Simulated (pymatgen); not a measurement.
# Powder pattern of CuAu

CuAu is tetragonal, space group P4/mmm (No. 123). What is shown is a simulation from the crystal structure: Cu Kα radiation (1.5418 Å), from 0° to 80°, kinematic theory, the atoms at rest. Lines under 0.5 % of the strongest are left out.

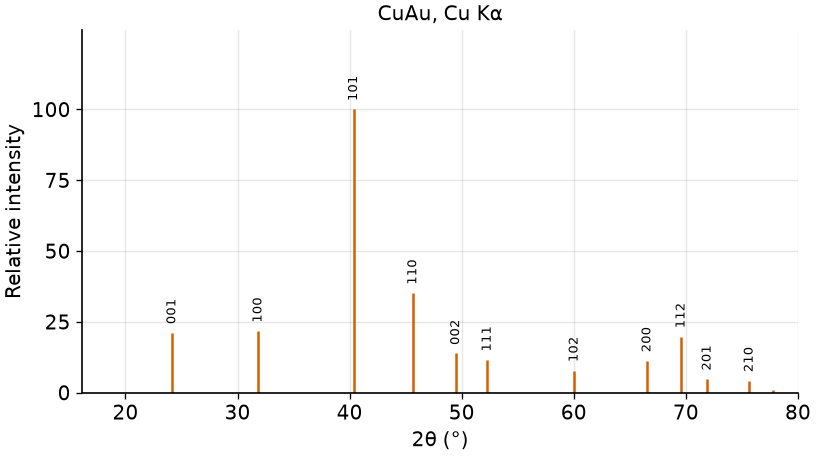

## Questions

1. What d belongs to the highest line, at 2θ = 40.36°?
2. (110) stands at 45.65° and (001) at 24.15°. What are a and c of this tetragonal cell?
3. Where would the line at 45.65° stand with Co Kα radiation (1.79026 Å)?

## Answers

1. d = λ / (2 sin θ) = 1.5418 / (2 × sin 20.180°) = 2.235 Å; the planes are (101).
2. (110) gives a = d√(h² + k²) = 1.988 × 1.414 = 2.81 Å; (001) gives c = d = 3.685 Å.
3. The spacing stays at 1.988 Å, so sin θ = 1.79026 / (2 × 1.988) = 0.4503 and 2θ = 53.5°.

The run (pymatgen, X-ray powder pattern, CuAu) took 2.3 s on 1 thread of Arm Neoverse N1, shared host.
